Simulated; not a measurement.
## SnSe2 (layers cut from the bulk crystal): band gap by G0W0 on HSE06

Wanted: the gap of SnSe2 (layers cut from the bulk crystal) with a many-body correction, and the time that it takes.

Calculated with the unnamed code; HSE06, then G0W0 on it, plane waves, PAW.

## 1. The structure

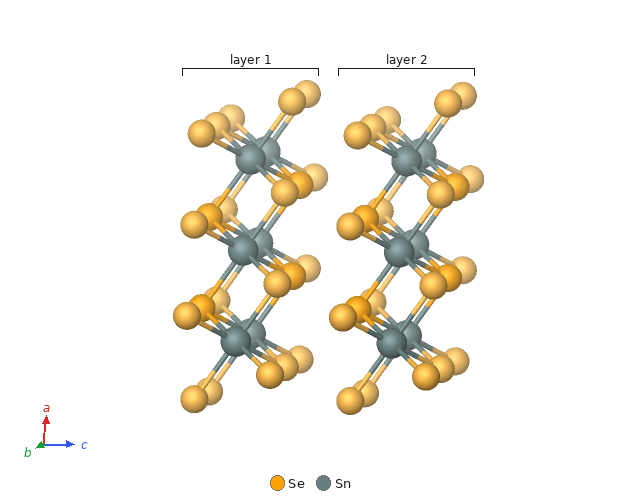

The cell as given, from the side, with the c axis across the page (selenium orange, tin teal). 2×1×1 cells are drawn. Some periodic images of atoms are drawn too.

The cell holds 6 atoms: 4 Se and 2 Sn. Cell: a = 3.837 Å, b = 3.837 Å, c = 41.600 Å, α = 90.0°, β = 90.0°, γ = 120.0°. It derives from SnSe2. Regions: layer 1, 3 atoms (2 Se and 1 Sn); layer 2, 3 atoms (2 Se and 1 Sn). Vacuum lies along c.

The structure was relaxed with PBE-D3(BJ). The runs that relaxed it are not among those shown. The Coulomb interaction is cut off across the vacuum.

The logs state that the PAW files were generated under PBE.

## 2. HSE06 levels on the mesh and at listed points

HSE06 mixes in a quarter of exact exchange at short range.

This step: DFT, HSE06, plane waves, PAW; PAW set soft_1.

The input, input.yaml:

```yaml
crystal:
  lattice:
    - [3.8365779286, 0.0, 0.0]
    - [-1.9182889643, 3.3225739498, 0.0]
    - [0.0, 0.0, 41.6]
  atoms:
    - { symbol: Se, position: [0.3333333333, 0.6666666667, 0.3897155451] }
    - { symbol: Sn, position: [0.0, 0.0, 0.4280343979] }
    - { symbol: Se, position: [0.6666666667, 0.3333333333, 0.4663695837] }
    - { symbol: Se, position: [0.3333333333, 0.6666666667, 0.5336304163] }
    - { symbol: Sn, position: [0.0, 0.0, 0.5719656021] }
    - { symbol: Se, position: [0.6666666667, 0.3333333333, 0.6102844549] }
  periodic: [true, true, false]
kpoints:
  mp_grid: { grid: [6, 6, 1] }
  band_path:
    path:
      - [0.0, 0.0, 0.0]
      - [0.5, 0.0, 0.0]
      - [0.3333333333, 0.3333333333, 0.0]
      - [0.15, 0.0, 0.0]
    npoints: 1
hamiltonian:
  xc: hse06
  pseudopotentials: { kind: paw, paw: { folder: soft_1 } }
scf:
  occupations: { method: fixed }
  n_extra_bands: 6
output:
  eigenvalues: true
```

Launch:

```
$ dft run input.yaml --threads 2 --pin off --max-ram 92160MiB --backend cuda --events-out ev --progress --plain --runs-dir out --devices 1 --max-vram 13GiB
```

Numbers of over 12 decimals in the logs are rounded to 6 here.

What it wrote:

```text
scf.n_extra_bands = 6 over 46 filled bands (N_el = 92.0): the run solves 52 bands
GPUs: using 1 of 1 available (devices: 1).
Engine: dft, x86_64-unknown-linux-gnu
Pseudopotentials: kind: paw
Pseudopotential: Se, paw, valence charge 16, recommended cutoff 420 eV (normal), soft_1/Se.paw
Pseudopotential: Sn, paw, valence charge 14, recommended cutoff 420 eV (normal), soft_1/Sn.paw
Functional definition: HSE06
  parameter a = 0.25
  parameter omega = 0.11/bohr
  exchange = pbe_x - a*pbe_x_sr(omega) + a*exact_x_sr(omega)
  correlation = pbe_c
davidson cushion auto → on  (no smearing: the cushion is to keep the highest requested band from converging to the state above it; pin scf.eigensolver.cushion to override)
device memory: the entry about to start is reckoned to put 3.3 GiB on a device that reports 60.7 GiB free (of which the cap on the GPU budget leaves the run 13.0 GiB)
GPU FFT provider: cuFFT
GPU libraries: cuBLAS 13.8.2, cuFFT 12.4.0, cuSOLVER 12.3.4
Crystal: 6 atoms, lattice volume = 530.288 Å³
Basis set: ecut = 420 eV, 10375 PW (Γ)
Bands: 52, of which v1, the nominal top of the filled ones, is band 46 counted from 1 (45 counted from 0)
Symmetry: 12 space group operations
Space group: P-3m1 (ITA 164), of the structure as read, at distance tolerance 8.1e-5 Å
k-points: 7 of 36
Non-local potential: Se, projectors of the file, l = 0: 2, l = 1: 2, l = 2: 3, l = 3: 1
Non-local potential: Sn, projectors of the file, l = 0: 2, l = 1: 2, l = 2: 2, l = 3: 1
PAW form: soft (Blöchl's): semilocal exchange-correlation on the pseudo side does not see the compensation charge
PAW frozen core: Se, regenerated for the run's functional, and the local potential with it (the file was generated under x = pbe(κ = 0.804, μ = 0.219515), c = pbe(β = 0.066725))
PAW frozen core: Sn, regenerated for the run's functional, and the local potential with it (the file was generated under x = pbe(κ = 0.804, μ = 0.219515), c = pbe(β = 0.066725))
PAW one-centre angular grid: Se, 590 points (default); XC on 64 Gauss nodes
PAW one-centre angular grid: Sn, 590 points (default); XC on 64 Gauss nodes
Initial density: superposition of atomic densities (neutral atoms: chi_scale 0, normalization atom)
Initial wavefunctions: pseudopotential atomic-orbital guess
GPU buffer pool allocated for 209952 grid points (all kernels)
GPU transforms: local potential and band sums: pruned to the plane-wave sphere, on 25×25×288
Functional: x = pbe(κ = 0.804, μ = 0.219515), c = pbe(β = 0.066725), warm-up for x = pbe(κ = 0.804, μ = 0.219515) + 0.25 (exact − pbe) at short range (hse, ω = 0.207870 Å⁻¹), c = pbe(β = 0.066725); HSE06 as pw.x's `hse` composes it (authors' and Libxc's form: `xc: wpbeh`)
iter 1 solved again at ethr=2.43e-3 eV; its pass at ethr=1.00e-1 eV (dr2=2.23e0 eV) is discarded
SCF iter   1: F=—  HF=-33927.387296 eV  |F-HF|=—  |Δ(HF+E_count)|=         —  Δρ=1.60e-2  dr2=2.01e0  ethr=2.43e-3  ⟨swp⟩=6.0  Hψ=2020  notcnv=0
preconditioner: auto → none  [insulator: Δε(μ)=0.966 eV  Ē_g=14.690 eV  n_scr=92 (ndim 8)  ℏωp=11.6 eV  f_vac=0.695]
SCF iter   2: F=—  HF=-33926.991197 eV  |F-HF|=—  |Δ(HF+E_count)|=   3.96e-1  Δρ=7.62e-3  dr2=5.48e-1  ethr=2.19e-3  ⟨swp⟩=4.0  Hψ=970  notcnv=0
SCF iter   3: F=—  HF=-33926.901962 eV  |F-HF|=—  |Δ(HF+E_count)|=   8.92e-2  Δρ=4.16e-3  dr2=1.31e-1  ethr=5.95e-4  ⟨swp⟩=4.0  Hψ=937  notcnv=0
SCF iter   4: F=—  HF=-33926.901335 eV  |F-HF|=—  |Δ(HF+E_count)|=   6.27e-4  Δρ=2.30e-3  dr2=1.38e-1  ethr=1.42e-4  ⟨swp⟩=4.0  Hψ=878  notcnv=0
SCF iter   5: F=—  HF=-33926.895867 eV  |F-HF|=—  |Δ(HF+E_count)|=   5.47e-3  Δρ=1.47e-3  dr2=7.82e-2  ethr=1.42e-4  ⟨swp⟩=4.1  Hψ=873  notcnv=0
SCF iter   6: F=—  HF=-33926.890860 eV  |F-HF|=—  |Δ(HF+E_count)|=   5.01e-3  Δρ=7.94e-4  dr2=2.23e-2  ethr=8.50e-5  ⟨swp⟩=2.0  Hψ=805  notcnv=0
iter 7 solved again at ethr=1.58e-6 eV; its pass at ethr=2.42e-5 eV (dr2=1.45e-3 eV) is discarded
SCF iter   7: F=—  HF=-33926.889206 eV  |F-HF|=—  |Δ(HF+E_count)|=   1.65e-3  Δρ=2.37e-4  dr2=1.40e-3  ethr=1.58e-6  ⟨swp⟩=3.6  Hψ=1680  notcnv=0
SCF iter   8: F=-33926.889086 eV  HF=-33926.889107 eV  |F-HF|=2.09e-5  |Δ(HF+E_count)|=   9.86e-5  Δρ=6.04e-5  dr2=2.56e-5  ethr=1.53e-6  ⟨swp⟩=3.9  Hψ=838  notcnv=0
SCF 1 stopped early in 8 iterations: F = -33926.889086 eV  dr2 = 2.56e-5
  greatest PAW one-centre occupation: 1.000 electrons in one spin orbital (limit 2), on the Se atom at site 3 (counted from 0), in its partial waves of l = 2
device memory: the entry about to start is reckoned to put 4.2 GiB (of the 4.3 GiB reckoned in all, the device holds 0.1 GiB already) on a device that reports 58.9 GiB free (of which the cap on the GPU budget leaves the run 12.9 GiB)
GPU FFT provider: cuFFT
GPU libraries: cuBLAS 13.8.2, cuFFT 12.4.0, cuSOLVER 12.3.4
Initial density: handed on by an earlier stage of this run
Initial wavefunctions: those handed on with the density
GPU buffer pool allocated for 209952 grid points (all kernels)
GPU transforms: local potential and band sums: pruned to the plane-wave sphere, on 25×25×288
Functional: x = pbe(κ = 0.804, μ = 0.219515) + 0.25 (exact − pbe) at short range (hse, ω = 0.207870 Å⁻¹), c = pbe(β = 0.066725); HSE06 as pw.x's `hse` composes it (authors' and Libxc's form: `xc: wpbeh`)
Exchange kernel: α = 0.2500, screened, ω = 0.2079 Å⁻¹, Wigner–Seitz truncation, v(0) = 1046.6563 eV·Å³, q-mesh 6×6×1, nearest image of the exchange supercell L = 23.02 Å, pair-density grid 15×15×180, without the augmentation charges, whose exchange is taken in its separable form by FFT convolution over the k-point mesh (sized by the pseudopotential files, 24×24×288 at the most), smooth part of the exact exchange by density-matrix convolution in up to 9.35 GiB of GPU memory as planned if the GPU has room (build and FFT work areas not counted)
Frozen-core exchange: fock
[...]
preconditioner: auto → none  [insulator: Δε(μ)=1.272 eV  Ē_g=10.093 eV  n_scr=92 (ndim 8)  ℏωp=9.1 eV  f_vac=0.698]
SCF iter   2: F=—  HF=-33941.085518 eV  |F-HF|=—  |Δ(HF+E_count)|=   2.62e-2  Δρ=8.69e-4  dr2=9.77e-3  ethr=2.78e-7  ⟨swp⟩=6.0  Hψ=1567  notcnv=0
SCF iter   3: F=—  HF=-33941.084222 eV  |F-HF|=—  |Δ(HF+E_count)|=   1.30e-3  Δρ=2.25e-4  dr2=2.85e-3  ethr=2.78e-7  ⟨swp⟩=5.0  Hψ=1279  notcnv=0
SCF iter   4: F=—  HF=-33941.109038 eV  |F-HF|=—  |Δ(HF+E_count)|=   2.48e-2  Δρ=3.87e-4  dr2=6.45e-4  ethr=1.74e-7  ⟨swp⟩=5.9  Hψ=1601  notcnv=0
SCF iter   5: F=—  HF=-33941.108796 eV  |F-HF|=—  |Δ(HF+E_count)|=   2.42e-4  Δρ=3.01e-5  dr2=7.13e-5  ethr=1.74e-7  ⟨swp⟩=3.6  Hψ=1169  notcnv=0
SCF iter   6: F=-33941.109245 eV  HF=-33941.109258 eV  |F-HF|=1.34e-5  |Δ(HF+E_count)|=   4.62e-4  Δρ=6.17e-5  dr2=2.24e-5  ethr=1.12e-8  ⟨swp⟩=5.7  Hψ=1427  notcnv=0
SCF 2 stopped early in 6 iterations: F = -33941.109245 eV  dr2 = 2.24e-5
hybrid outer 1: dexx = +2.868e-2 eV, tail = 3.56e-4 eV
GPU FFT provider: cuFFT
GPU libraries: cuBLAS 13.8.2, cuFFT 12.4.0, cuSOLVER 12.3.4
GPU buffer pool allocated for 209952 grid points (all kernels)
GPU transforms: local potential and band sums: pruned to the plane-wave sphere, on 25×25×288
Exchange kernel: α = 0.2500, screened, ω = 0.2079 Å⁻¹, Wigner–Seitz truncation, v(0) = 1046.6563 eV·Å³, q-mesh 6×6×1, nearest image of the exchange supercell L = 23.02 Å, pair-density grid 15×15×180, without the augmentation charges, whose exchange is taken in its separable form by FFT convolution over the k-point mesh (sized by the pseudopotential files, 24×24×288 at the most), smooth part of the exact exchange by density-matrix convolution in up to 9.35 GiB of GPU memory as planned if the GPU has room (build and FFT work areas not counted)
Frozen-core exchange: fock
SCF iter   1: F=—  HF=-33941.109272 eV  |F-HF|=—  |Δ(HF+E_count)|=         —  Δρ=2.93e-5  dr2=4.45e-6  ethr=1.93e-6  ⟨swp⟩=3.0  Hψ=817  notcnv=0
preconditioner: auto → none  [insulator: Δε(μ)=1.289 eV  Ē_g=10.094 eV  n_scr=92 (ndim 8)  ℏωp=9.1 eV  f_vac=0.699]
SCF iter   2: F=—  HF=-33941.109283 eV  |F-HF|=—  |Δ(HF+E_count)|=   1.06e-5  Δρ=2.42e-5  dr2=4.20e-6  ethr=3.97e-9  ⟨swp⟩=5.3  Hψ=1512  notcnv=0  defer=1
iter 3 solved again at ethr=2.03e-10 eV; its pass at ethr=3.97e-9 eV (dr2=1.86e-7 eV) is discarded
SCF iter   3: F=—  HF=-33941.109282 eV  |F-HF|=—  |Δ(HF+E_count)|=   1.18e-6  Δρ=9.02e-6  dr2=2.28e-7  ethr=2.03e-10  ⟨swp⟩=3.0  Hψ=1730  notcnv=0
SCF iter   4: F=-33941.109282 eV  HF=-33941.109282 eV  |F-HF|=1.06e-8  |Δ(HF+E_count)|=   1.30e-9  Δρ=8.80e-7  dr2=5.01e-8  ethr=2.02e-10  ⟨swp⟩=3.0  Hψ=907  notcnv=0
SCF 3 converged in 4 iterations: F = -33941.109282 eV  dr2 = 5.01e-8
hybrid outer 2: dexx = +4.496e-6 eV, tail = 2.43e-7 eV, Δε = 3.58e-3 eV (about 1.83e-4 eV left of the loop's levels)
the search or the solves at the SCF's close seem to have found levels that the self-consistency loop had missed (the run counts 1). By its estimate they hold under 1e-12 electrons; where the run keeps them, the occupations were computed again with them
device memory: the entry about to start is reckoned to put 1.7 GiB on a device that reports 58.3 GiB free (of which the cap on the GPU budget leaves the run 13.0 GiB)
NSCF: frozen V_eff on 4 k-points
hybrid SCF converged: 2 outer / 10 inner (+8 warm-up), last move |dexx| = 4.50e-6 eV, tail = 2.43e-7 eV
Stability not checked: this state was not tested for a lower state beside it, because the functional holds exact exchange (a hybrid, or Hartree-Fock), whose exchange loop this test does not read (fock_operator; see scf.lower_state_search)
Free energy (F): -33941.109282 eV
Frozen-core exchange: fock
Harris-Foulkes:  -33941.109282 eV  (|F-HF|=1.06e-8)
Internal energy: -33941.109282 eV  (E = F + TS)
E sigma→0 (E₀):  -33941.109282 eV
Fermi energy:    -6.472651 eV
--- Per-component energies (eV) ---
  E_band       = -3257.466155
  E_kinetic    = 774.605652
  E_local      = -408846.016492  (includes V_loc(G=0)·N_el)
  E_nonlocal   = -1138.164788
  E_hartree    = 204062.277127
  E_xc         = -475.678301
  E_vxc        = -417.910143  (∫ρ·V_xc dr)
  E_exx        = -345.750256  (= α·E_x^exact, valence–valence)
  E_paw        = -17039.003478  (= ΣΔE_a)
  E_vpaw       = -1063.063115  (= ΣTr[D̂ρ^β])
  E_aug_tail   = -0.000919  (compensation charges beyond the density's cutoff)
  E_ewald      = 189070.388306
  E_core_change = -3.766133  (= ΣΔE_core)
  E_smearing   = -0.000000  (= −TS)
  E_closure    = -0.000000  (closes the sum)
  Σ components = -33941.109282   (vs F -33941.109282, Δ=-7.28e-12)
--- Band table (eV; the first three rows and the last of 7) ---
  k-point 0: bands = [... 42 lower, -6.7112, -6.7112, -6.5802, -6.5802, -4.4888, -3.5838, -2.6494, -2.5456, ... 2 higher]
  k-point 1: bands = [... 42 lower, -7.7383, -6.7933, -6.6878, -6.4727, -3.7338, -3.4047, -1.9130, -1.5241, ... 2 higher]
  k-point 2: bands = [... 42 lower, -7.6374, -7.0458, -6.9630, -6.6527, -4.7386, -4.3284, -1.6064, -1.3738, ... 2 higher]
  k-point 6: bands = [... 42 lower, -7.9382, -7.9382, -7.0804, -7.0804, -4.4466, -3.6225, -0.7913, -0.7913, ... 2 higher]
  the weakly bound empty levels are not read free of the cell's end (exact_exchange)
```

It took 49 s on 1 × NVIDIA H100 80GB HBM3 (shared by 6 runs) with 2 threads of AMD EPYC 7R13 (Zen 3), shared host; peak memory 1.7 GiB.

Reading the cycles: dr2 is the Hartree energy of the density residual (eV), the measure of convergence; HF is the Harris–Foulkes estimate of the energy, which meets the free energy F at convergence.

This step gave:

| Quantity | Value |
| --- | --- |
| gap | 1.286 eV |
| valence top at | k = (0.150, 0.000, 0.000) |
| conduction bottom at | M |
| least direct gap | 1.590 eV |
| cell height | 41.60 Å |
| thickness between outer atoms | 9.176 Å |
| ionisation potential (top face) | 6.469 eV |
| electron affinity (top face) | 5.183 eV |
| exact-exchange fraction | 0.25 |

Over mesh and listed points the gap is 1.286 eV, from k = (0.150, 0.000, 0.000) to k = (0.500, 0.000, 0.000). The least direct gap found is 1.590 eV, at k = (0.500, 0.000, 0.000). On the 6×6×1 mesh alone the same run gives 1.289 eV, so that mesh misses an edge of HSE06: 1.289 − 1.286 = +0.003 eV.

(Continued in part 2 of 2.)

[Paths, hosts, dates, memory and timing lines, banners, echoed tables and standing remarks are left out of the program output.]

[Logs are printed without paths, hosts, clocks, repeated set-up lines and the standing remarks that a program may print on its own settings, such as how far it seeks lower states.]

[Runs of the session that timed out or met a known fault of the program may be left out.]

[Cells called generated may have been cut or substituted from an entry of the Crystallography Open Database or the Materials Project.]

[Hosts, paths, dates, database ids (printed as entryN), source tags and the programs' standing remarks are cut or masked in the printed files.]
